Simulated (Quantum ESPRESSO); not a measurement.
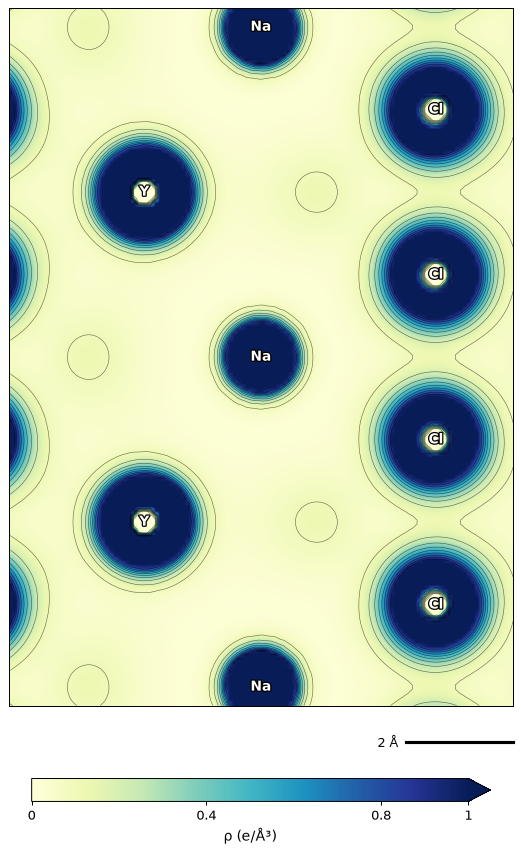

*NaYCl₄. Valence pseudo-density on the (110) plane of the conventional cell.*

Space group F-43m; a generated structure, not necessarily the stable one; computed pressure about −3 GPa in this cell.

The calculation used Quantum ESPRESSO 7.5, Kohn-Sham DFT of a periodic cell, PBE, SSSP 1.3 efficiency PBE.

In a pseudopotential calculation such maps are meaningful between the atoms, not at the nuclei.

Question: Describe what can be read from this map.

Answer:
- The section cuts through Na, Y and Cl sites.
- Na–Cl (3.63 Å): the density is about 0.03 e/Å³ at the midpoint, with its minimum of 0.02 e/Å³ about 1.4 Å from Na.
- Between the atoms the lowest density in this plane is 0.01 e/Å³.

Time and hardware: the PBE single point behind this (6 atoms in its input) took 2.1 min on one thread of Intel Xeon Platinum 8488C (Sapphire Rapids). The host was shared with other jobs, which can slow a run.
